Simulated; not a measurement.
# TiH3 (doublet): PBE, BLYP, r2SCAN, B97M-V, PBE0, B3LYP, wB97M-V over vertical spin and charge gaps, def2-QZVPP

Aim: run TiH3 (doublet) with these functionals over vertical spin and charge gaps, and hold them against the top wave-function level at the same points.

Computed with an electronic-structure code, Gaussian basis. Level: def2-QZVPP, all electrons in the functionals.

The runs, in order: PBE, BLYP, r2SCAN, B97M-V, PBE0, B3LYP, wB97M-V, at charge 0, doublet; charge 0, quartet; charge 1, singlet; charge 1, triplet.

2 further runs of the same task are left out: 2 set aside as unsound or not needed.

## (1) What is computed

The geometry is a PBE0/def2-TZVP stationary point (not a proven minimum).

4 atoms, charge 0, spin multiplicity 2.

Atoms are counted from 1 here; the program's logs count them from 0.

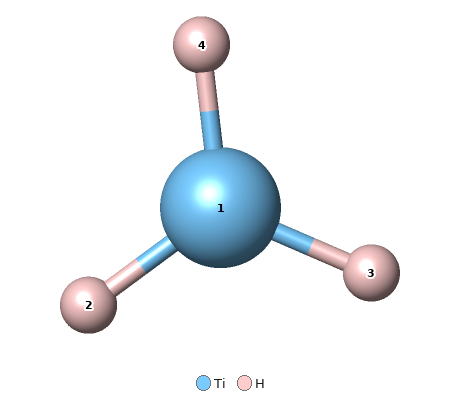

The structure; titanium blue, hydrogen pink; atoms are numbered from 1 in the order of the file.

No dispersion term is added; B97M-V, wB97M-V hold VV10 nonlocal correlation. B3LYP takes the VWN-RPA correlation.

The geometry shown and the zero of energy belong to the point charge 0, doublet. The yardstick, UCCSD(T), and other wave-function levels (R restricted, U unrestricted, valence and pair active spaces) come from earlier runs.

## (2) PBE, charge 0, doublet

Contents of in.yaml:

```yaml
crystal:
  periodic: [false, false, false]
  atoms:
    - {symbol: Ti, position_ang: [0.000000, 0.000000, 0.000000]}
    - {symbol: H, position_ang: [1.731170, 0.013694, 0.006467]}
    - {symbol: H, position_ang: [-0.877440, 1.492400, -0.004533]}
    - {symbol: H, position_ang: [-0.853730, -1.506094, -0.001933]}
basis:
  gaussian: {orbitals: "def2-QZVPP.json"}
magnetization: {spin_polarized: true, initial_magnetization: 1}
hamiltonian: {xc: {name: PBE}}
output: {orbitals: {seedname: orbitals}}
```

Run with:

```
dft run in.yaml --threads 2 --pin off --events-out ev --progress --plain --max-ram 24576MiB --backend cuda --devices 0, --max-vram 18GiB
```

What it wrote (excerpt; [...] marks lines left out):

```text
Functional definition: PBE
  name "PBE"
  cite "Perdew, Burke & Ernzerhof, Phys. Rev. Lett. 77, 3865 (1996) doi:10.1103/PhysRevLett.77.3865"
  parent pbe
[...]
666 factors; their error is unknown
[...]
mean field -23155.05046493 eV, -850.9324095294 hartree, gradient 8.7e-7 eV, S^2 0.758953; 12 other end points of the search recorded, 0 dependent functions left out
reference -23155.05052114 eV, -850.9324115950 hartree; 13, 12 occupied and 170, 171 virtual orbitals, 666 factors
Total energy: -23155.05052114 eV, -850.9324115950 hartree
```

Run time: 6.5 s. Hardware: 1 × H100 (card shared with other runs) with 2 threads of AMD EPYC 7R13, shared host; peak host memory 0.82 GiB.

From the report: ⟨S²⟩ of the determinant 0.759 (pure doublet: 0.75).

## (3) PBE, charge 0, quartet

in.yaml: that of step 2 with these lines changed.

```diff
@@ -9,3 +9,3 @@
   gaussian: {orbitals: "def2-QZVPP.json"}
-magnetization: {spin_polarized: true, initial_magnetization: 1}
+magnetization: {spin_polarized: true, initial_magnetization: 3}
 hamiltonian: {xc: {name: PBE}}
```

Same command.

What it wrote (excerpt; [...] marks lines left out):

```text
Functional definition: PBE
  name "PBE"
  cite "Perdew, Burke & Ernzerhof, Phys. Rev. Lett. 77, 3865 (1996) doi:10.1103/PhysRevLett.77.3865"
  parent pbe
[...]
666 factors; their error is unknown
[...]
mean field -23152.34145706 eV, -850.8328553264 hartree, gradient 2.5e-6 eV, S^2 3.753640; 21 other end points of the search recorded, 0 dependent functions left out
reference -23152.34151228 eV, -850.8328573554 hartree; 14, 11 occupied and 169, 172 virtual orbitals, 666 factors
Total energy: -23152.34151228 eV, -850.8328573554 hartree
```

Run time: 14 s. Hardware: 1 × H100 (card shared with other runs) with 2 threads of AMD EPYC 7R13, shared host; peak host memory 0.84 GiB.

From the report: ⟨S²⟩ of the determinant 3.754 (pure quartet: 3.75).

From charge 0, doublet: +261.4 kJ/mol.

## (4) PBE, charge 1, singlet

in.yaml: that of step 3 with these lines changed.

```diff
@@ -9,3 +9,4 @@
   gaussian: {orbitals: "def2-QZVPP.json"}
-magnetization: {spin_polarized: true, initial_magnetization: 3}
+total_charge: 1
+magnetization: {spin_polarized: true, initial_magnetization: 0}
 hamiltonian: {xc: {name: PBE}}
```

Launched as before.

What it wrote (excerpt; [...] marks lines left out):

```text
Functional definition: PBE
  name "PBE"
  cite "Perdew, Burke & Ernzerhof, Phys. Rev. Lett. 77, 3865 (1996) doi:10.1103/PhysRevLett.77.3865"
  parent pbe
[...]
666 factors; their error is unknown
[...]
mean field -23146.64410894 eV, -850.6234816448 hartree, gradient 3.2e-5 eV, S^2 0.000000; 14 other end points of the search recorded, 0 dependent functions left out
reference -23146.64415348 eV, -850.6234832815 hartree; 12, 12 occupied and 171, 171 virtual orbitals, 666 factors
Total energy: -23146.64415348 eV, -850.6234832815 hartree
```

Run time: 25 s. Hardware: 1 × H100 (card shared with other runs) with 2 threads of AMD EPYC 7R13, shared host; peak host memory 0.82 GiB.

From the report: ⟨S²⟩ of the determinant 0.000 (pure singlet: 0.00).

From charge 0, doublet: +811.1 kJ/mol.

## (5) PBE, charge 1, triplet

in.yaml: that of step 4 with these lines changed.

```diff
@@ -10,3 +10,3 @@
 total_charge: 1
-magnetization: {spin_polarized: true, initial_magnetization: 0}
+magnetization: {spin_polarized: true, initial_magnetization: 2}
 hamiltonian: {xc: {name: PBE}}
```

Launched as before.

What it wrote (excerpt; [...] marks lines left out):

```text
Functional definition: PBE
  name "PBE"
  cite "Perdew, Burke & Ernzerhof, Phys. Rev. Lett. 77, 3865 (1996) doi:10.1103/PhysRevLett.77.3865"
  parent pbe
[...]
666 factors; their error is unknown
[...]
mean field -23145.02063775 eV, -850.5638201787 hartree, gradient 8.0e-6 eV, S^2 2.007642; 19 other end points of the search recorded, 0 dependent functions left out
reference -23145.02068204 eV, -850.5638218065 hartree; 13, 11 occupied and 170, 172 virtual orbitals, 666 factors
Total energy: -23145.02068204 eV, -850.5638218065 hartree
```

Wall time 20 s (1 × H100 (card shared with other runs) with 2 threads of AMD EPYC 7R13, shared host); peak host memory 0.83 GiB.

From the report: ⟨S²⟩ of the determinant 2.008 (pure triplet: 2.00).

From charge 0, doublet: +967.7 kJ/mol.

## (6) BLYP, charge 0, doublet

in.yaml: that of step 5 with these lines changed.

```diff
@@ -9,5 +9,3 @@
   gaussian: {orbitals: "def2-QZVPP.json"}
-total_charge: 1
-magnetization: {spin_polarized: true, initial_magnetization: 2}
-hamiltonian: {xc: {name: PBE}}
-output: {orbitals: {seedname: orbitals}}
+magnetization: {spin_polarized: true, initial_magnetization: 1}
+hamiltonian: {xc: {name: BLYP}}
```

Same command.

What it wrote (excerpt; [...] marks lines left out):

```text
Functional definition: BLYP
  name "BLYP"
  cite "Becke, Phys. Rev. A 38, 3098 (1988) doi:10.1103/PhysRevA.38.3098"
  cite "Lee, Yang & Parr, Phys. Rev. B 37, 785 (1988) doi:10.1103/PhysRevB.37.785"
[...]
666 factors; their error is unknown
[...]
mean field -23162.14876360 eV, -851.1932671938 hartree, gradient 3.6e-6 eV, S^2 0.758672; 8 other end points of the search recorded, 0 dependent functions left out
reference -23162.14909650 eV, -851.1932794277 hartree; 13, 12 occupied and 170, 171 virtual orbitals, 666 factors
Total energy: -23162.14909650 eV, -851.1932794277 hartree
```

Run time: 3.4 s. Hardware: 1 × H100 (card shared with other runs) with 2 threads of AMD EPYC 7R13, shared host; peak host memory 0.8 GiB.

From the report: ⟨S²⟩ of the determinant 0.759 (pure doublet: 0.75).

## (7) BLYP, charge 0, quartet

in.yaml: that of step 6 with these lines changed.

```diff
@@ -9,3 +9,3 @@
   gaussian: {orbitals: "def2-QZVPP.json"}
-magnetization: {spin_polarized: true, initial_magnetization: 1}
+magnetization: {spin_polarized: true, initial_magnetization: 3}
 hamiltonian: {xc: {name: BLYP}}
```

The command is unchanged.

What it wrote (excerpt; [...] marks lines left out):

```text
Functional definition: BLYP
  name "BLYP"
  cite "Becke, Phys. Rev. A 38, 3098 (1988) doi:10.1103/PhysRevA.38.3098"
  cite "Lee, Yang & Parr, Phys. Rev. B 37, 785 (1988) doi:10.1103/PhysRevB.37.785"
[...]
666 factors; their error is unknown
[...]
mean field -23159.35692090 eV, -851.0906688670 hartree, gradient 8.2e-6 eV, S^2 3.754326; 24 other end points of the search recorded, 0 dependent functions left out
reference -23159.35724995 eV, -851.0906809594 hartree; 14, 11 occupied and 169, 172 virtual orbitals, 666 factors
Total energy: -23159.35724995 eV, -851.0906809594 hartree
```

Run time: 36 s. Hardware: 1 × H100 (card shared with other runs) with 2 threads of AMD EPYC 7R13, shared host; peak host memory 0.84 GiB.

From the report: ⟨S²⟩ of the determinant 3.754 (pure quartet: 3.75).

From charge 0, doublet: +269.4 kJ/mol.

## (8) BLYP, charge 1, singlet

in.yaml: that of step 7 with these lines changed.

```diff
@@ -9,3 +9,4 @@
   gaussian: {orbitals: "def2-QZVPP.json"}
-magnetization: {spin_polarized: true, initial_magnetization: 3}
+total_charge: 1
+magnetization: {spin_polarized: true, initial_magnetization: 0}
 hamiltonian: {xc: {name: BLYP}}
```

Launched as before.

What it wrote (excerpt; [...] marks lines left out):

```text
Functional definition: BLYP
  name "BLYP"
  cite "Becke, Phys. Rev. A 38, 3098 (1988) doi:10.1103/PhysRevA.38.3098"
  cite "Lee, Yang & Parr, Phys. Rev. B 37, 785 (1988) doi:10.1103/PhysRevB.37.785"
[...]
666 factors; their error is unknown
[...]
mean field -23153.69020107 eV, -850.8824207546 hartree, gradient 2.6e-6 eV, S^2 0.000000; 14 other end points of the search recorded, 0 dependent functions left out
reference -23153.69050406 eV, -850.8824318891 hartree; 12, 12 occupied and 171, 171 virtual orbitals, 666 factors
Total energy: -23153.69050406 eV, -850.8824318891 hartree
```

It took 28 s on 1 × H100 (card shared with other runs) with 2 threads of AMD EPYC 7R13, shared host; peak host memory 0.81 GiB.

From the report: ⟨S²⟩ of the determinant 0.000 (pure singlet: 0.00).

From charge 0, doublet: +816.1 kJ/mol.

## (9) BLYP, charge 1, triplet

in.yaml: that of step 8 with these lines changed.

```diff
@@ -10,3 +10,3 @@
 total_charge: 1
-magnetization: {spin_polarized: true, initial_magnetization: 0}
+magnetization: {spin_polarized: true, initial_magnetization: 2}
 hamiltonian: {xc: {name: BLYP}}
```

Same command.

What it wrote (excerpt; [...] marks lines left out):

```text
Functional definition: BLYP
  name "BLYP"
  cite "Becke, Phys. Rev. A 38, 3098 (1988) doi:10.1103/PhysRevA.38.3098"
  cite "Lee, Yang & Parr, Phys. Rev. B 37, 785 (1988) doi:10.1103/PhysRevB.37.785"
[...]
666 factors; their error is unknown
[...]
mean field -23152.10430350 eV, -850.8241400938 hartree, gradient 3.6e-6 eV, S^2 2.014949; 26 other end points of the search recorded, 0 dependent functions left out
reference -23152.10460802 eV, -850.8241512846 hartree; 13, 11 occupied and 170, 172 virtual orbitals, 666 factors
Total energy: -23152.10460802 eV, -850.8241512846 hartree
```

Run time: 31 s. Hardware: 1 × H100 (card shared with other runs) with 2 threads of AMD EPYC 7R13, shared host; peak host memory 0.82 GiB.

From the report: ⟨S²⟩ of the determinant 2.015 (pure triplet: 2.00).

From charge 0, doublet: +969.1 kJ/mol.

## (10) r2SCAN, charge 0, doublet

in.yaml: that of step 9 with these lines changed.

```diff
@@ -9,4 +9,3 @@
   gaussian: {orbitals: "def2-QZVPP.json"}
-total_charge: 1
-magnetization: {spin_polarized: true, initial_magnetization: 2}
-hamiltonian: {xc: {name: BLYP}}
+magnetization: {spin_polarized: true, initial_magnetization: 1}
+hamiltonian: {xc: {name: r2SCAN}}
```

Same command.

What it wrote (excerpt; [...] marks lines left out):

```text
Functional definition: r2SCAN
  name "r2SCAN"
  cite "Furness, Kaplan, Ning, Perdew & Sun, J. Phys. Chem. Lett. 11, 8208 (2020) doi:10.1021/acs.jpclett.0c02405"
  cite "Furness, Kaplan, Ning, Perdew & Sun, J. Phys. Chem. Lett. 11, 9248 (2020) doi:10.1021/acs.jpclett.0c03077"
  parent r2scan
[...]
666 factors; their error is unknown
[...]
mean field -23160.41523432 eV, -851.1295611678 hartree, gradient 1.4e-6 eV, S^2 0.770898; 8 other end points of the search recorded, 0 dependent functions left out
reference -23160.41525858 eV, -851.1295620596 hartree; 13, 12 occupied and 170, 171 virtual orbitals, 666 factors
Total energy: -23160.41525858 eV, -851.1295620596 hartree
```

It took 6.5 s on 1 × H100 (card shared with other runs) with 2 threads of AMD EPYC 7R13, shared host; peak host memory 0.85 GiB.

From the report: ⟨S²⟩ of the determinant 0.771 (pure doublet: 0.75).

## (11) r2SCAN, charge 0, quartet

in.yaml: that of step 10 with these lines changed.

```diff
@@ -9,3 +9,3 @@
   gaussian: {orbitals: "def2-QZVPP.json"}
-magnetization: {spin_polarized: true, initial_magnetization: 1}
+magnetization: {spin_polarized: true, initial_magnetization: 3}
 hamiltonian: {xc: {name: r2SCAN}}
```

Launched as before.

What it wrote (excerpt; [...] marks lines left out):

```text
Functional definition: r2SCAN
  name "r2SCAN"
  cite "Furness, Kaplan, Ning, Perdew & Sun, J. Phys. Chem. Lett. 11, 8208 (2020) doi:10.1021/acs.jpclett.0c02405"
  cite "Furness, Kaplan, Ning, Perdew & Sun, J. Phys. Chem. Lett. 11, 9248 (2020) doi:10.1021/acs.jpclett.0c03077"
  parent r2scan
[...]
666 factors; their error is unknown
[...]
mean field -23157.69116178 eV, -851.0294533484 hartree, gradient 5.9e-6 eV, S^2 3.759061; 6 other end points of the search recorded, 0 dependent functions left out
reference -23157.69118582 eV, -851.0294542320 hartree; 14, 11 occupied and 169, 172 virtual orbitals, 666 factors
Total energy: -23157.69118582 eV, -851.0294542320 hartree
```

It took 11 s on 1 × H100 (card shared with other runs) with 2 threads of AMD EPYC 7R13, shared host; peak host memory 0.86 GiB.

From the report: ⟨S²⟩ of the determinant 3.759 (pure quartet: 3.75).

From charge 0, doublet: +262.8 kJ/mol.

## (12) r2SCAN, charge 1, singlet

in.yaml: that of step 11 with these lines changed.

```diff
@@ -9,3 +9,4 @@
   gaussian: {orbitals: "def2-QZVPP.json"}
-magnetization: {spin_polarized: true, initial_magnetization: 3}
+total_charge: 1
+magnetization: {spin_polarized: true, initial_magnetization: 0}
 hamiltonian: {xc: {name: r2SCAN}}
```

Same command.

What it wrote (excerpt; [...] marks lines left out):

```text
Functional definition: r2SCAN
  name "r2SCAN"
  cite "Furness, Kaplan, Ning, Perdew & Sun, J. Phys. Chem. Lett. 11, 8208 (2020) doi:10.1021/acs.jpclett.0c02405"
  cite "Furness, Kaplan, Ning, Perdew & Sun, J. Phys. Chem. Lett. 11, 9248 (2020) doi:10.1021/acs.jpclett.0c03077"
  parent r2scan
[...]
666 factors; their error is unknown
[...]
mean field -23151.80984018 eV, -850.8133187661 hartree, gradient 4.5e-6 eV, S^2 0.000000; 3 other end points of the search recorded, 0 dependent functions left out
reference -23151.80985794 eV, -850.8133194190 hartree; 12, 12 occupied and 171, 171 virtual orbitals, 666 factors
Total energy: -23151.80985794 eV, -850.8133194190 hartree
```

Run time: 11 s. Hardware: 1 × H100 (card shared with other runs) with 2 threads of AMD EPYC 7R13, shared host; peak host memory 0.82 GiB.

From the report: ⟨S²⟩ of the determinant 0.000 (pure singlet: 0.00).

From charge 0, doublet: +830.3 kJ/mol.

## (13) r2SCAN, charge 1, triplet

in.yaml: that of step 12 with these lines changed.

```diff
@@ -10,3 +10,3 @@
 total_charge: 1
-magnetization: {spin_polarized: true, initial_magnetization: 0}
+magnetization: {spin_polarized: true, initial_magnetization: 2}
 hamiltonian: {xc: {name: r2SCAN}}
```

The command is unchanged.

What it wrote (excerpt; [...] marks lines left out):

```text
Functional definition: r2SCAN
  name "r2SCAN"
  cite "Furness, Kaplan, Ning, Perdew & Sun, J. Phys. Chem. Lett. 11, 8208 (2020) doi:10.1021/acs.jpclett.0c02405"
  cite "Furness, Kaplan, Ning, Perdew & Sun, J. Phys. Chem. Lett. 11, 9248 (2020) doi:10.1021/acs.jpclett.0c03077"
  parent r2scan
[...]
666 factors; their error is unknown
[...]
mean field -23150.28815010 eV, -850.7573976872 hartree, gradient 2.0e-6 eV, S^2 2.019867; 18 other end points of the search recorded, 0 dependent functions left out
reference -23150.28816699 eV, -850.7573983081 hartree; 13, 11 occupied and 170, 172 virtual orbitals, 666 factors
Total energy: -23150.28816699 eV, -850.7573983081 hartree
```

Run time: 16 s. Hardware: 1 × H100 (card shared with other runs) with 2 threads of AMD EPYC 7R13, shared host; peak host memory 0.86 GiB.

From the report: ⟨S²⟩ of the determinant 2.020 (pure triplet: 2.00).

From charge 0, doublet: +977.1 kJ/mol.

## (14) B97M-V, charge 0, doublet

in.yaml: that of step 13 with these lines changed.

```diff
@@ -9,4 +9,3 @@
   gaussian: {orbitals: "def2-QZVPP.json"}
-total_charge: 1
-magnetization: {spin_polarized: true, initial_magnetization: 2}
-hamiltonian: {xc: {name: r2SCAN}}
+magnetization: {spin_polarized: true, initial_magnetization: 1}
+hamiltonian: {xc: {name: B97M-V}}
```

Same command.

What it wrote (excerpt; [...] marks lines left out):

```text
Functional definition: B97M-V
  name "B97M-V"
  cite "Mardirossian & Head-Gordon, J. Chem. Phys. 142, 074111 (2015) doi:10.1063/1.4907719"
  cite "Becke, J. Chem. Phys. 107, 8554 (1997) doi:10.1063/1.475007"
  cite "Vydrov & Van Voorhis, J. Chem. Phys. 133, 244103 (2010) doi:10.1063/1.3521275"
  # Of w^i u^j: cxij and so on, Table III.
[...]
  gx(w, u) = cx00 + cx01*u + cx02*u^2 + (cx10 + cx11*u)*w
[...]
  gos(w, u) = cos00 + cos01*u + cos03*u^3 + cos10*w + cos32*w^3*u^2
[...]
      + integral(e_c_pw_mod_opposite_spin*gos(b97_w_opposite, b97_u_opposite)) + vv10(b, c)
666 factors; their error is unknown
[...]
mean field -23155.91587384 eV, -850.9642127202 hartree, gradient 1.8e-6 eV, S^2 0.772227; 8 other end points of the search recorded, 0 dependent functions left out
reference -23155.91595247 eV, -850.9642156096 hartree; 13, 12 occupied and 170, 171 virtual orbitals, 666 factors
Total energy: -23155.91595247 eV, -850.9642156096 hartree
```

Wall time 7 s (1 × H100 (card shared with other runs) with 2 threads of AMD EPYC 7R13, shared host); peak host memory 0.93 GiB.

From the report: ⟨S²⟩ of the determinant 0.772 (pure doublet: 0.75).

## (15) B97M-V, charge 0, quartet

in.yaml: that of step 14 with these lines changed.

```diff
@@ -9,3 +9,3 @@
   gaussian: {orbitals: "def2-QZVPP.json"}
-magnetization: {spin_polarized: true, initial_magnetization: 1}
+magnetization: {spin_polarized: true, initial_magnetization: 3}
 hamiltonian: {xc: {name: B97M-V}}
```

Same command.

What it wrote (excerpt; [...] marks lines left out):

```text
Functional definition: B97M-V
  name "B97M-V"
  cite "Mardirossian & Head-Gordon, J. Chem. Phys. 142, 074111 (2015) doi:10.1063/1.4907719"
  cite "Becke, J. Chem. Phys. 107, 8554 (1997) doi:10.1063/1.475007"
  cite "Vydrov & Van Voorhis, J. Chem. Phys. 133, 244103 (2010) doi:10.1063/1.3521275"
  # Of w^i u^j: cxij and so on, Table III.
[...]
  gx(w, u) = cx00 + cx01*u + cx02*u^2 + (cx10 + cx11*u)*w
[...]
  gos(w, u) = cos00 + cos01*u + cos03*u^3 + cos10*w + cos32*w^3*u^2
[...]
      + integral(e_c_pw_mod_opposite_spin*gos(b97_w_opposite, b97_u_opposite)) + vv10(b, c)
666 factors; their error is unknown
[...]
mean field -23153.03398181 eV, -850.8583051416 hartree, gradient 2.6e-6 eV, S^2 3.754934; 12 other end points of the search recorded, 0 dependent functions left out
reference -23153.03405856 eV, -850.8583079619 hartree; 14, 11 occupied and 169, 172 virtual orbitals, 666 factors
Total energy: -23153.03405856 eV, -850.8583079619 hartree
```

It took 93 s on 1 × H100 (card shared with other runs) with 2 threads of AMD EPYC 7R13, shared host; peak host memory 0.96 GiB.

From the report: ⟨S²⟩ of the determinant 3.755 (pure quartet: 3.75).

From charge 0, doublet: +278.1 kJ/mol.

## (16) B97M-V, charge 1, singlet

in.yaml: that of step 15 with these lines changed.

```diff
@@ -9,3 +9,4 @@
   gaussian: {orbitals: "def2-QZVPP.json"}
-magnetization: {spin_polarized: true, initial_magnetization: 3}
+total_charge: 1
+magnetization: {spin_polarized: true, initial_magnetization: 0}
 hamiltonian: {xc: {name: B97M-V}}
```

The command is unchanged.

What it wrote (excerpt; [...] marks lines left out):

```text
Functional definition: B97M-V
  name "B97M-V"
  cite "Mardirossian & Head-Gordon, J. Chem. Phys. 142, 074111 (2015) doi:10.1063/1.4907719"
  cite "Becke, J. Chem. Phys. 107, 8554 (1997) doi:10.1063/1.475007"
  cite "Vydrov & Van Voorhis, J. Chem. Phys. 133, 244103 (2010) doi:10.1063/1.3521275"
  # Of w^i u^j: cxij and so on, Table III.
[...]
  gx(w, u) = cx00 + cx01*u + cx02*u^2 + (cx10 + cx11*u)*w
[...]
  gos(w, u) = cos00 + cos01*u + cos03*u^3 + cos10*w + cos32*w^3*u^2
[...]
      + integral(e_c_pw_mod_opposite_spin*gos(b97_w_opposite, b97_u_opposite)) + vv10(b, c)
666 factors; their error is unknown
[...]
mean field -23147.00281622 eV, -850.6366638939 hartree, gradient 3.3e-5 eV, S^2 0.000000; 3 other end points of the search recorded, 0 dependent functions left out
reference -23147.00288330 eV, -850.6366663594 hartree; 12, 12 occupied and 171, 171 virtual orbitals, 666 factors
Total energy: -23147.00288330 eV, -850.6366663594 hartree
```

Run time: 9 s. Hardware: 1 × H100 (card shared with other runs) with 2 threads of AMD EPYC 7R13, shared host; peak host memory 0.9 GiB.

From the report: ⟨S²⟩ of the determinant 0.000 (pure singlet: 0.00).

From charge 0, doublet: +860.0 kJ/mol.

## (17) B97M-V, charge 1, triplet

in.yaml: that of step 16 with these lines changed.

```diff
@@ -10,3 +10,3 @@
 total_charge: 1
-magnetization: {spin_polarized: true, initial_magnetization: 0}
+magnetization: {spin_polarized: true, initial_magnetization: 2}
 hamiltonian: {xc: {name: B97M-V}}
```

Launched as before.

What it wrote (excerpt; [...] marks lines left out):

```text
Functional definition: B97M-V
  name "B97M-V"
  cite "Mardirossian & Head-Gordon, J. Chem. Phys. 142, 074111 (2015) doi:10.1063/1.4907719"
  cite "Becke, J. Chem. Phys. 107, 8554 (1997) doi:10.1063/1.475007"
  cite "Vydrov & Van Voorhis, J. Chem. Phys. 133, 244103 (2010) doi:10.1063/1.3521275"
  # Of w^i u^j: cxij and so on, Table III.
[...]
  gx(w, u) = cx00 + cx01*u + cx02*u^2 + (cx10 + cx11*u)*w
[...]
  gos(w, u) = cos00 + cos01*u + cos03*u^3 + cos10*w + cos32*w^3*u^2
[...]
      + integral(e_c_pw_mod_opposite_spin*gos(b97_w_opposite, b97_u_opposite)) + vv10(b, c)
666 factors; their error is unknown
[...]
mean field -23145.43256491 eV, -850.5789582227 hartree, gradient 9.9e-6 eV, S^2 2.039774; 10 other end points of the search recorded, 0 dependent functions left out
reference -23145.43262959 eV, -850.5789605996 hartree; 13, 11 occupied and 170, 172 virtual orbitals, 666 factors
Total energy: -23145.43262959 eV, -850.5789605996 hartree
```

Wall time 38 s (1 × H100 (card shared with other runs) with 2 threads of AMD EPYC 7R13, shared host); peak host memory 0.93 GiB.

From the report: ⟨S²⟩ of the determinant 2.040 (pure triplet: 2.00).

From charge 0, doublet: +1011.5 kJ/mol.

[end of part 1 of 2]
